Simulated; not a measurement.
# Band structures of SrTiO₃ and BaTiO₃

SrTiO₃ and BaTiO₃ in one structure type (Pm3̄m), both from a PBEsol calculation by the program. They differ in one element alone, Sr and Ba, which stand in one column of the periodic table. Each panel has its zero at its own valence-band top.

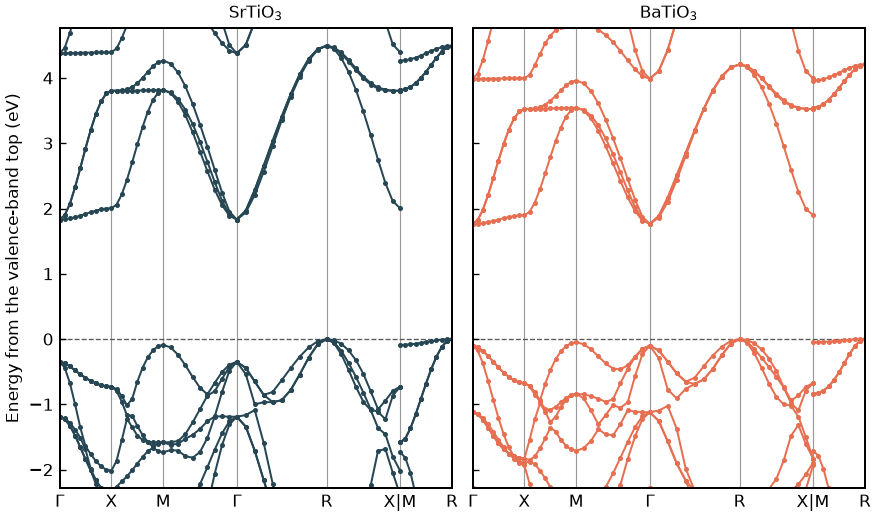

| compound | a (Å) | gap on the path (eV) | kind | valence top | conduction bottom |
| --- | --- | --- | --- | --- | --- |
| SrTiO₃ | 3.91 | 1.83 | indirect | R | Γ |
| BaTiO₃ | 4.01 | 1.76 | indirect | R | Γ |

From SrTiO₃ to BaTiO₃ the gap falls, from 1.83 to 1.76 eV. Both gaps are indirect on this path. Spin–orbit coupling is left out, which matters most for the heaviest of them.

Wall times of the underlying runs (SCF, optical response and bands, PBEsol, 5 atoms, k-mesh 6×6×6, cutoff 420 eV, dense mesh 8×8×8), on shared hosts:

| formula | hardware | wall time |
| --- | --- | --- |
| SrTiO3 | 8 threads of Intel Xeon at 2.70GHz | 9.2 s |
| BaTiO3 | 4 threads of Intel Xeon Platinum 8488C (Sapphire Rapids) | 11 s |
